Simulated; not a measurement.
## YTe: 7 runs along one coordinate

System: YTe (Fm-3m, 2 atoms in the cell).
Method: DFT, PBEsol, PAW with the program's default frozen-core files, scalar-relativistic; elastic constants from stresses of strained cells, no spin polarisation.

The 7 runs differ only in the geometry, by an even scaling of the cell at fixed fractional positions. The structure derives from an entry of the Crystallography Open Database.

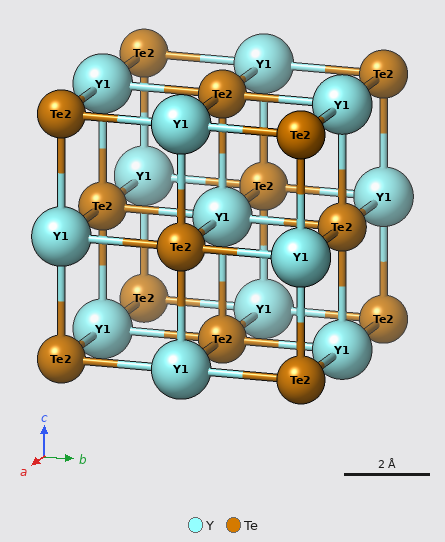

Figure 1. The structure of run 4 (ball-and-stick view of the cell 4 times as large as that of the calculation, set on its symmetry axes, seen slightly off an axis; atoms are numbered from 1 in the order of the input).

## Input of run 4
```yaml
crystal:
  lattice:
    - [0.0, 2.98787004268, 2.98787004268]
    - [2.98787004268, 0.0, 2.98787004268]
    - [2.98787004268, 2.98787004268, 0.0]
  atoms:
    - { symbol: "Y", position: [0.5, 0.5, 0.5] }
    - { symbol: Te, position: [0.0, 0.0, 0.0] }
kpoints:
  mp_grid: { grid: [14, 14, 14] }
scf:
  occupations: { method: fermi_dirac, width: 0.08 }
hamiltonian:
  xc: pbesol
  pseudopotentials: { kind: paw }
elastic:
  mode: relaxed_ion
  stencil: two_point
  amplitude: 0.005
```

Command:
```bash
dft run input.yaml --threads 1 --pin off --max-ram 3072MiB --backend cpu --events-out ev --progress --plain --runs-dir out
```

Lattice vectors (Å) and fractional positions of run 4:
```
   0.000000    2.987870    2.987870
   2.987870    0.000000    2.987870
   2.987870    2.987870    0.000000
Y   0.500000  0.500000  0.500000
Te  0.000000  0.000000  0.000000
```

Run 6 differs from it as follows:
```diff
-    - [0.0, 2.98787004268, 2.98787004268]
-    - [2.98787004268, 0.0, 2.98787004268]
-    - [2.98787004268, 2.98787004268, 0.0]
+    - [0.0, 3.02660707326, 3.02660707326]
+    - [3.02660707326, 0.0, 3.02660707326]
+    - [3.02660707326, 3.02660707326, 0.0]
```

## Results, with one run withheld

| run | volume per atom (Å³) | free energy per atom, from the lowest run given (meV) | pressure (GPa) |
| --- | --- | --- | --- |
| 1 | 24.048 | 165.66 | 14.99 |
| 2 | 25.092 | 84.88 | 9.96 |
| 3 | 25.835 | 45.84 | 6.95 |
| 4 | 26.674 | 17.27 | 4.03 |
| 5 | 27.348 | 4.66 | 2.00 |
| 6 | 27.725 | ? | ? |
| 7 | 28.094 | 0.00 | 0.04 |

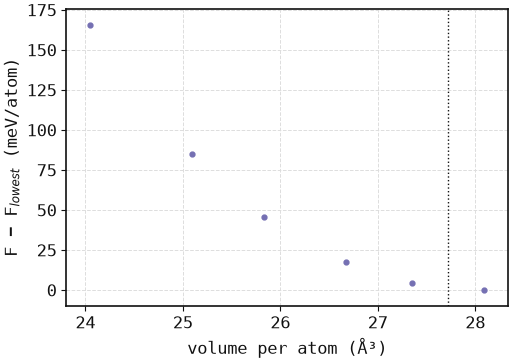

Figure 2. Free energy per atom of the runs given; the dotted line marks run 6.

Fit the runs given and predict run 6.

A cubic polynomial in V^(−2/3) (the Birch–Murnaghan form), fitted to the 6 runs given, misses them by at most 0.01 meV per atom. With x = V^(−2/3) − 0.11359 Å⁻², it reads F = 34.367 + 12711 x + 1.1836e+06 x² + 1.5449e+06 x³ (meV per atom). At run 6 it gives 1.16 meV per atom, and the run itself gives 1.16. The slope of the fit gives a pressure −dF/dV of 0.98 GPa there, and the run prints 0.98 GPa. The fit has no minimum inside this range.

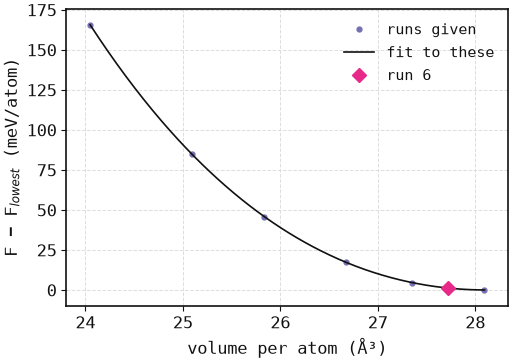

Figure 3. The fit and the withheld run.

## Output, shortened to warnings, some set-up lines, iterations and results (run 6)
```
Basis set: ecut = 420 eV, 1067 PW (Γ), exchange–correlation on 60×60×60 points (8 copies of the dense FFT grid, shifted against one another)
Symmetry: 48 space group operations
k-points: 104 of 2744
Initial density: superposition of atomic densities (neutral atoms: chi_scale 0, normalization atom), corrected by the library's trained network
[...]
SCF iter   1: F=—  HF=-10699.353220 eV  |F-HF|=—  |Δ(HF+E_count)|=         —  Δρ=2.44e-3  dr2=3.50e-3  ethr=1.77e-3  ⟨swp⟩=6.1  Hψ=21668  notcnv=0  defer=3
SCF iter   2: F=—  HF=-10699.351278 eV  |F-HF|=—  |Δ(HF+E_count)|=   1.94e-3  Δρ=1.60e-3  dr2=1.73e-3  ethr=1.30e-5  ⟨swp⟩=2.0  Hψ=3597  notcnv=0  defer=3
SCF iter   3: F=—  HF=-10699.350955 eV  |F-HF|=—  |Δ(HF+E_count)|=   3.23e-4  Δρ=4.99e-4  dr2=9.82e-5  ethr=6.39e-6  ⟨swp⟩=2.0  Hψ=3479  notcnv=0  defer=3
SCF iter   4: F=—  HF=-10699.350873 eV  |F-HF|=—  |Δ(HF+E_count)|=   8.19e-5  Δρ=3.02e-4  dr2=6.82e-5  ethr=3.64e-7  ⟨swp⟩=2.0  Hψ=3494  notcnv=0  defer=3
SCF iter   5: F=—  HF=-10699.350851 eV  |F-HF|=—  |Δ(HF+E_count)|=   2.17e-5  Δρ=1.95e-4  dr2=2.46e-5  ethr=2.53e-7  ⟨swp⟩=1.8  Hψ=3112  notcnv=0  defer=3
[... 34 lines ...]
SCF iter   3: F=—  HF=-10699.350801 eV  |F-HF|=—  |Δ(HF+E_count)|=   3.99e-7  Δρ=3.63e-7  dr2=8.54e-11  ethr=2.41e-11  ⟨swp⟩=1.2  Hψ=9027  notcnv=0  defer=437
SCF iter   4: F=—  HF=-10699.350801 eV  |F-HF|=—  |Δ(HF+E_count)|=  7.28e-12  Δρ=1.21e-7  dr2=9.69e-12  ethr=3.16e-13 (applied; sched 1.00e-12)  ⟨swp⟩=2.3  Hψ=12564  notcnv=0 …
SCF iter   5: F=—  HF=-10699.350801 eV  |F-HF|=—  |Δ(HF+E_count)|=  1.82e-12  Δρ=2.64e-8  dr2=2.96e-13  ethr=3.59e-14 (applied; sched 1.00e-12)  ⟨swp⟩=2.5  Hψ=14186  notcnv=0 …
SCF iter   6: F=-10699.350801 eV  HF=-10699.350801 eV  |F-HF|=0.00e0  |Δ(HF+E_count)|=  1.82e-12  Δρ=6.89e-9  dr2=1.72e-14  ethr=1.00e-12  ⟨swp⟩=4.4  Hψ=26352  notcnv=0
SCF 5 converged in 6 iterations: F = -10699.350801 eV  dr2 = 1.72e-14
SCF converged after 10 iterations
Free energy (F): -10699.350837 eV
Harris-Foulkes:  -10699.350837 eV  (|F-HF|=0.00e0)
Internal energy: -10699.326279 eV  (E = F + TS)
E sigma→0 (E₀):  -10699.338558 eV
Entropy (-TS):   -0.024558 eV (-12.279 meV/atom)
Fermi energy:    12.482914 eV
--- Per-component energies (eV) ---
  E_band       = -322.105027
  E_kinetic    = 489.691390
  E_local      = -1716.109690  (includes V_loc(G=0)·N_el)
  E_nonlocal   = -255.700249
  E_hartree    = 950.932646
  E_xc         = -297.360233
  E_vxc        = -305.483143  (∫ρ·V_xc dr)
  E_paw        = -7359.151507  (= ΣΔE_a)
  E_vpaw       = -436.368449  (= ΣTr[D̂ρ^β])
  E_aug_tail   = -0.000186  (compensation charges beyond the density's cutoff)
  E_ewald      = -2512.152037
  E_core_change = 0.523588  (= ΣΔE_core)
  E_smearing   = -0.024558  (= −TS)
  E_closure    = 0.000000  (closes the sum)
  Σ components = -10699.350837   (vs F -10699.350837, Δ=0.00e0)
--- Forces (eV/Å), atoms counted from 1 ---
  atom   1  Y      0.00000000    -0.00000000     0.00000000
  atom   2  Te    -0.00000000     0.00000000     0.00000000
  max |Σ_I F_I| component: 2.20e-29 eV/Å
--- Stress (GPa, compression-positive) ---
        0.978132       0.000000       0.000000
        0.000000       0.978132       0.000000
        0.000000       0.000000       0.978132
  P = ⅓ Tr σ = 0.9781 GPa (9.781 kbar)
--- Elastic constants: 2 strain directions × 2 members + reference (group order 48) ---
  dense FFT box of the reference and of every strained cell: 30×30×30
  strains applied: 11, 23; error gains: componentwise 1.00 (the most a stress slope's error grows in a printed constant), spectral 1.73 (1 for all six strains in a standard setting)
  C = ∂σ_k/∂η_j (tension-positive GPa; Voigt order 11 22 33 23 13 12):
       188.379     15.096     15.096      0.000      0.000     -0.000
        15.096    188.379     15.096     -0.000      0.000      0.000
        15.096     15.096    188.379     -0.000     -0.000      0.000
         0.000     -0.000     -0.000      7.618     -0.000     -0.000
         0.000     -0.000     -0.000      0.000      7.618     -0.000
        -0.000      0.000      0.000      0.000      0.000      7.618
  reference stress σ⁰ (GPa):     -0.978     -0.978     -0.978     -0.000     -0.000     -0.000
  C* (energy form; C + prestress term) asymmetry max|C*_kj − C*_jk| = 8.882e-15 GPa — a small one proves nothing (zero by symmetry where the batch's group is 432, −43m or m−3m); a large one is finite-difference/SCF noise where every solve meets its electron count
  moduli (Voigt/Reuss/Hill, GPa): K = 72.86/72.86/72.86   G = 39.23/11.99/25.61   E = 68.77   ν = 0.343
  mechanically stable: yes (min eigenvalue of sym C = 7.62 GPa)
[...]
```

Run times: 7 timed runs behind this (PBEsol elastic-constant; inputs of 2 atoms) needed 49 to 63 s of wall time each (median 53 s), on one thread of Intel Xeon Platinum 8488C (Sapphire Rapids). The hosts were shared, so the times are rough. The program was a development build.
